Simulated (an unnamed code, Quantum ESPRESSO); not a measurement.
# CsI (Fm-3m): Raman and infrared activity

Wanted: vibrational spectra of CsI (Fm-3m) from linear and non-linear response.

Method: DFT LDA, scalar-relativistic, plane waves, PseudoDojo norm-conserving pseudopotentials, in Quantum ESPRESSO 8.0 development, patched.

## Step 1: The structure

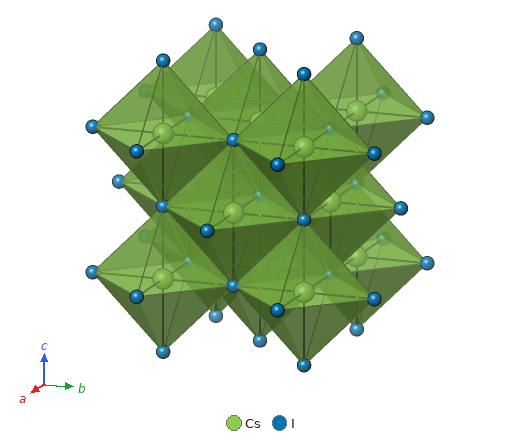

The cell as given, slightly off an axis (caesium green, iodine blue). This picture shows the conventional cell, with its axes. Some periodic images of atoms are drawn too.

## Step 2: A probe with smearing

A cheap run with smearing and empty bands tells whether the crystal has a gap, which decides between fixed occupations and smearing later on.

probe.in reads:

```
&control
   calculation = 'scf'
   prefix = 'x'
   outdir = './tmp'
   pseudo_dir = './pseudo'
   tprnfor = .true.
   tstress = .true.
   verbosity = 'high'
/
&system
   ibrav = 2
   celldm(1) = 14.75906811
   nat = 2
   ntyp = 2
   ecutwfc = 70.0
   occupations = 'smearing'
   smearing = 'gaussian'
   degauss = 0.01
/
&electrons
   conv_thr = 1.0d-07
   mixing_beta = 0.7
   electron_maxstep = 100
/
ATOMIC_SPECIES
 Cs    132.9055  Cs.upf
 I     126.9045  I.upf
ATOMIC_POSITIONS crystal
 Cs     0.000000000   0.000000000   0.000000000
 I      0.500000000   0.500000000   0.500000000
K_POINTS automatic
 4 4 4 0 0 0
```

Command:

```bash
$ OMP_NUM_THREADS=1 mpirun -n 2 pw.x -nk 2 -in probe.in > probe.out
```

The program printed:

```text
[banners, grids, parts of the stress and lines that vanish by symmetry left out]
Program PWSCF v.8.0dev
     bravais-lattice index     =            2
     lattice parameter (alat)  =      14.7591  a.u.
[...]
kinetic-energy cutoff     =      70.0000  Ry
     charge density cutoff     =     280.0000  Ry
     scf convergence threshold =      1.0E-07
[...]
Exchange-correlation= SLA-PW-NOGX-NOGC
                           (   1   4   0   0   0   0   0)
[...]
48 Sym. Ops., with inversion, found
[...]
(     0          1          0      )
                  (     0          0          1      )
[...]
(  0.0000000  1.0000000  0.0000000 )
                  (  0.0000000  0.0000000  1.0000000 )
[...]
(     1          0         -1      )
                  (     0          0         -1      )
[...]
(     0          1         -1      )
                  (     0          1          0      )
[...]
( -1.0000000  0.0000000  0.0000000 )
                  (  0.0000000  1.0000000  0.0000000 )
[...]
number of k points=     8  Gaussian smearing, width (Ry)=  0.0100
[...]
c_bands:  1 eigenvalues not converged
[...]
End of self-consistent calculation
[...]
the Fermi energy is     1.9561 ev
!    total energy              =     -73.12927682 Ry
[...]
convergence has been achieved in   6 iterations
[...]
atom    1 type  1   force =     0.00000000    0.00000000   -0.00000000
     atom    2 type  2   force =     0.00000000    0.00000000   -0.00000000
[...]
Total force =     0.000000     Total SCF correction =     0.000000
[...]
total   stress  (Ry/bohr**3)                   (kbar)     P=      -12.85
[...]
XML data file, charge density, pseudopotentials, collected wavefunctions

   JOB DONE.
```

The job ended after 14 s (2 MPI ranks of Intel Xeon Platinum 8375C at 2.90GHz (Ice Lake), shared host).

This step gave:

```yaml
volume_per_atom: 59.55 Å³
pressure: -1.285 GPa
gap_on_the_k_mesh: 3.537 eV
```

A gap of 3.5 eV opens on this mesh, so the crystal is taken as an insulator; the start stands at -1.3 GPa.

## Step 3: Relaxing the cell and atoms

The relaxation runs at a cutoff a fifth above that of the response, since stress converges more slowly with the basis than frequencies do. Forces and stress are brought to rest with tight thresholds.

relax.in reads:

```
&control
   calculation = 'vc-relax'
   prefix = 'x'
   outdir = './tmp'
   pseudo_dir = './pseudo'
   tprnfor = .true.
   tstress = .true.
   forc_conv_thr = 2.0d-05
   etot_conv_thr = 1.0d-07
   nstep = 40
/
&system
   ibrav = 2
   celldm(1) = 14.75906811
   nat = 2
   ntyp = 2
   ecutwfc = 84
   occupations = 'fixed'
   nbnd = 10
/
&electrons
   conv_thr = 1.0d-11
   mixing_beta = 0.7
   electron_maxstep = 100
/
&ions
/
&cell
   press_conv_thr = 0.2
/
ATOMIC_SPECIES
 Cs    132.9055  Cs.upf
 I     126.9045  I.upf
ATOMIC_POSITIONS crystal
 Cs     0.000000000   0.000000000   0.000000000
 I      0.500000000   0.500000000   0.500000000
K_POINTS automatic
 4 4 4 0 0 0
```

Command:

```bash
$ OMP_NUM_THREADS=1 mpirun -n 2 pw.x -nk 2 -in relax.in > relax.out
```

The program printed:

```text
[banners, grids, parts of the stress and lines that vanish by symmetry left out]
[banner, memory and clock lines left out]
Program PWSCF v.8.0dev

[...]
kinetic-energy cutoff     =      84.0000  Ry
     charge density cutoff     =     336.0000  Ry
     scf convergence threshold =      1.0E-11
[...]
energy convergence thresh.=      1.0E-07
     force convergence thresh. =      2.0E-05
     press convergence thresh. =      2.0E-01
     Exchange-correlation= SLA-PW-NOGX-NOGC
                           (   1   4   0   0   0   0   0)
[...]
48 Sym. Ops., with inversion, found
[...]
number of k points=     8
[...]
c_bands: 1 eigenvalues not converged on the other pools
[...]
End of self-consistent calculation
[...]
highest occupied, lowest unoccupied level (ev):     0.8368    4.3740
!    total energy              =     -73.12929966 Ry
[...]
convergence has been achieved in  10 iterations
[...]
atom    1 type  1   force =     0.00000000    0.00000000    0.00000000
     atom    2 type  2   force =     0.00000000    0.00000000    0.00000000
     Total force =     0.000000     Total SCF correction =     0.000000
[...]
total   stress  (Ry/bohr**3)                   (kbar)     P=      -12.86
[...]
number of bfgs steps    =   0
[...]
CELL_PARAMETERS (alat= 14.75906811)
[...]
ATOMIC_POSITIONS (crystal)
Cs               0.0000000000        0.0000000000        0.0000000000
I                0.5000000000        0.5000000000        0.5000000000
[...]
New effective cutoffs (rho, wfc):  336.94   84.33
[...]
End of self-consistent calculation
[...]
highest occupied, lowest unoccupied level (ev):     0.8775    4.4273
!    total energy              =     -73.12975250 Ry
[...]
convergence has been achieved in   7 iterations
[...]
atom    1 type  1   force =    -0.00000000   -0.00000000   -0.00000000
     atom    2 type  2   force =     0.00000000    0.00000000    0.00000000
     Total force =     0.000000     Total SCF correction =     0.000000
[...]
total   stress  (Ry/bohr**3)                   (kbar)     P=      -12.47
[...]
number of bfgs steps    =   1
[...]
WARNING: bfgs curvature condition failed, Theta= 0.829
[...]
CELL_PARAMETERS (alat= 14.75906811)
[...]
ATOMIC_POSITIONS (crystal)
Cs               0.0000000000       -0.0000000000        0.0000000000
I                0.5000000000        0.5000000000        0.5000000000
[...]
New effective cutoffs (rho, wfc):  339.16   84.88
[...]
End of self-consistent calculation
[...]
highest occupied, lowest unoccupied level (ev):     0.9394    4.5083
!    total energy              =     -73.13040133 Ry
[...]
convergence has been achieved in   9 iterations
[...]
atom    1 type  1   force =     0.00000000    0.00000000    0.00000000
     atom    2 type  2   force =    -0.00000000   -0.00000000    0.00000000
     Total force =     0.000000     Total SCF correction =     0.000000
[...]
total   stress  (Ry/bohr**3)                   (kbar)     P=      -11.85
[...]
number of bfgs steps    =   2
[...]
WARNING: bfgs curvature condition failed, Theta= 0.975
[...]
CELL_PARAMETERS (alat= 14.75906811)
[...]
ATOMIC_POSITIONS (crystal)
[...]
convergence has been achieved in   9 iterations
[...]
atom    1 type  1   force =    -0.00000000   -0.00000000    0.00000000
     atom    2 type  2   force =    -0.00000000   -0.00000000    0.00000000
     Total force =     0.000000     Total SCF correction =     0.000000
[...]
total   stress  (Ry/bohr**3)                   (kbar)     P=       -9.12
[...]
number of bfgs steps    =   4
[...]
CELL_PARAMETERS (alat= 14.75906811)
[...]
ATOMIC_POSITIONS (crystal)
[...]
New effective cutoffs (rho, wfc):  355.67   89.01
[...]
highest occupied, lowest unoccupied level (ev):     1.4120    5.1271
!    total energy              =     -73.13380007 Ry
[...]
convergence has been achieved in   9 iterations
[...]
atom    1 type  1   force =     0.00000000    0.00000000    0.00000000
     atom    2 type  2   force =    -0.00000000   -0.00000000    0.00000000
     Total force =     0.000000     Total SCF correction =     0.000000
[...]
total   stress  (Ry/bohr**3)                   (kbar)     P=       -6.03
[...]
number of bfgs steps    =   5
[...]
CELL_PARAMETERS (alat= 14.75906811)
[...]
ATOMIC_POSITIONS (crystal)
[...]
New effective cutoffs (rho, wfc):  368.15   92.14
[...]
highest occupied, lowest unoccupied level (ev):     1.7847    5.6145
!    total energy              =     -73.13460441 Ry
[...]
convergence has been achieved in   9 iterations
[...]
atom    1 type  1   force =    -0.00000000   -0.00000000   -0.00000000
     atom    2 type  2   force =     0.00000000    0.00000000   -0.00000000
     Total force =     0.000000     Total SCF correction =     0.000000
[...]
total   stress  (Ry/bohr**3)                   (kbar)     P=       -0.01
[...]
number of bfgs steps    =   6
[...]
CELL_PARAMETERS (alat= 14.75906811)
[...]
ATOMIC_POSITIONS (crystal)
[...]
New effective cutoffs (rho, wfc):  368.17   92.14
[...]
End of self-consistent calculation
[...]
highest occupied, lowest unoccupied level (ev):     1.7853    5.6153
!    total energy              =     -73.13460441 Ry
[...]
convergence has been achieved in   4 iterations
[...]
atom    1 type  1   force =     0.00000000   -0.00000000    0.00000000
     atom    2 type  2   force =     0.00000000    0.00000000   -0.00000000
     Total force =     0.000000     Total SCF correction =     0.000000
[...]
total   stress  (Ry/bohr**3)                   (kbar)     P=        0.00
[...]
bfgs converged in   8 scf cycles and   7 bfgs steps
[...]
End of BFGS Geometry Optimization
     Final enthalpy           =     -73.1346044134 Ry
     File ./tmp/x.bfgs deleted, as requested
[...]
CELL_PARAMETERS (alat= 14.75906811)
[...]
ATOMIC_POSITIONS (crystal)
Cs               0.0000000000       -0.0000000000       -0.0000000000
I                0.5000000000        0.5000000000        0.5000000000
[...]
Final scf calculation at the relaxed structure.
[...]
kinetic-energy cutoff     =      84.0000  Ry
     charge density cutoff     =     336.0000  Ry
     scf convergence threshold =      1.0E-13
[...]
press convergence thresh. =      2.0E-01
     Exchange-correlation= SLA-PW-NOGX-NOGC
                           (   1   4   0   0   0   0   0)
[...]
48 Sym. Ops., with inversion, found
[...]
number of k points=     8
[...]
End of self-consistent calculation
[...]
highest occupied, lowest unoccupied level (ev):     1.7853    5.6153
!    total energy              =     -73.13458831 Ry
[...]
convergence has been achieved in  10 iterations
[...]
atom    1 type  1   force =     0.00000000    0.00000000    0.00000000
     atom    2 type  2   force =     0.00000000    0.00000000   -0.00000000
     Total force =     0.000000     Total SCF correction =     0.000000
[...]
total   stress  (Ry/bohr**3)                   (kbar)     P=       -0.01
[...]
XML data file, charge density, pseudopotentials, collected wavefunctions
```

Elapsed: 1.9 min, on 2 MPI ranks.

The steps of the relaxation:

```
step  energy less that of the first step (eV)  largest force (eV/Å)  pressure (GPa)  volume (Å³)
   1                                   0.0000                0.0000           -1.29       119.10
   2                                  -0.0062                0.0000           -1.25       118.32
   3                                  -0.0150                0.0000           -1.19       117.16
   4                                  -0.0272                0.0000           -1.08       115.43
   5                                  -0.0433                0.0000           -0.91       112.87
   6                                  -0.0612                0.0000           -0.60       109.10
   7                                  -0.0722                0.0000            0.00       103.60
   8                                  -0.0722                0.0000            0.00       103.59
   9                                  -0.0720                0.0000            0.00       103.59
```

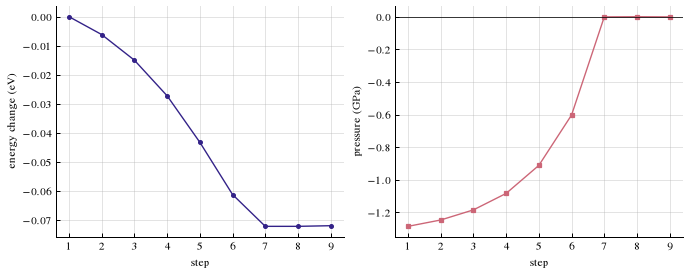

Energy and pressure along the relaxation.

```
conventional cell, symmetrised  before  after   change
                         a (Å)   7.810  7.455   -4.5 %
                         b (Å)   7.810  7.455   -4.5 %
                         c (Å)   7.810  7.455   -4.5 %
              volume (Å³/atom)   59.55  51.80  -13.0 %
```

Final coordinates:

```
CELL_PARAMETERS angstrom
-3.72761 0.00000 3.72761
0.00000 3.72761 3.72761
-3.72761 3.72761 0.00000
ATOMIC_POSITIONS crystal
Cs 0.00000 0.00000 0.00000
I 0.50000 0.50000 0.50000
```

The last row of the table of steps is pw.x's closing run on a basis chosen anew for the final cell, so its energy can jump.

Read from the output:

```yaml
volume_per_atom: 51.80 Å³
pressure: -0.001 GPa
gap_on_the_k_mesh: 3.83 eV
```

The volume changes by -13.0 % from the cell with which this run began.

## Step 4: Self-consistent run for the response

The response is built on this ground state, so it is converged far tighter than an energy would need. With a gap, occupations are fixed, which also allows the response to an electric field.

scf.in reads:

```
&control
   calculation = 'scf'
   prefix = 'x'
   outdir = './tmp'
   pseudo_dir = './pseudo'
   tprnfor = .true.
   tstress = .true.
/
&system
   ibrav = 2
   celldm(1) = 14.08831711
   nat = 2
   ntyp = 2
   ecutwfc = 70.0
   occupations = 'fixed'
   nbnd = 10
/
&electrons
   conv_thr = 1.0d-12
   mixing_beta = 0.7
   electron_maxstep = 100
/
ATOMIC_SPECIES
 Cs    132.9055  Cs.upf
 I     126.9045  I.upf
ATOMIC_POSITIONS crystal
 Cs     0.000000000   0.000000000   0.000000000
 I      0.500000000   0.500000000   0.500000000
K_POINTS automatic
 4 4 4 0 0 0
```

Command:

```bash
$ OMP_NUM_THREADS=1 mpirun -n 2 pw.x -nk 2 -in scf.in > scf.out
```

The program printed:

```text
[banners, grids, parts of the stress and lines that vanish by symmetry left out]
[banner, memory and clock lines left out]
Program PWSCF v.8.0dev

[...]
kinetic-energy cutoff     =      70.0000  Ry
     charge density cutoff     =     280.0000  Ry
     scf convergence threshold =      1.0E-12
[...]
Exchange-correlation= SLA-PW-NOGX-NOGC
                           (   1   4   0   0   0   0   0)
[...]
48 Sym. Ops., with inversion, found
[...]
number of k points=     8
[...]
End of self-consistent calculation
[...]
highest occupied, lowest unoccupied level (ev):     1.7853    5.6153
!    total energy              =     -73.13456356 Ry
[...]
convergence has been achieved in  10 iterations
[...]
atom    1 type  1   force =     0.00000000    0.00000000    0.00000000
     atom    2 type  2   force =    -0.00000000   -0.00000000   -0.00000000
     Total force =     0.000000     Total SCF correction =     0.000000
[...]
total   stress  (Ry/bohr**3)                   (kbar)     P=       -0.03
[...]
XML data file, charge density, pseudopotentials, collected wavefunctions
```

Wall time 11 s (2 MPI ranks); 22 s of CPU time.

This step gave:

- pressure: -0.003000 GPa

The cell stands at -0.0030 GPa, close enough for phonons.

[end of part 1 of 3]

[Host names and launcher messages were left out of these logs when they were recorded.]

[Logs are printed without paths, hosts, clocks, repeated set-up lines and the standing remarks that a program may print on its own settings, such as how far it seeks lower states.]

[Hosts, paths, dates, database ids (printed as entryN), source tags and the programs' standing remarks are cut or masked in the printed files.]
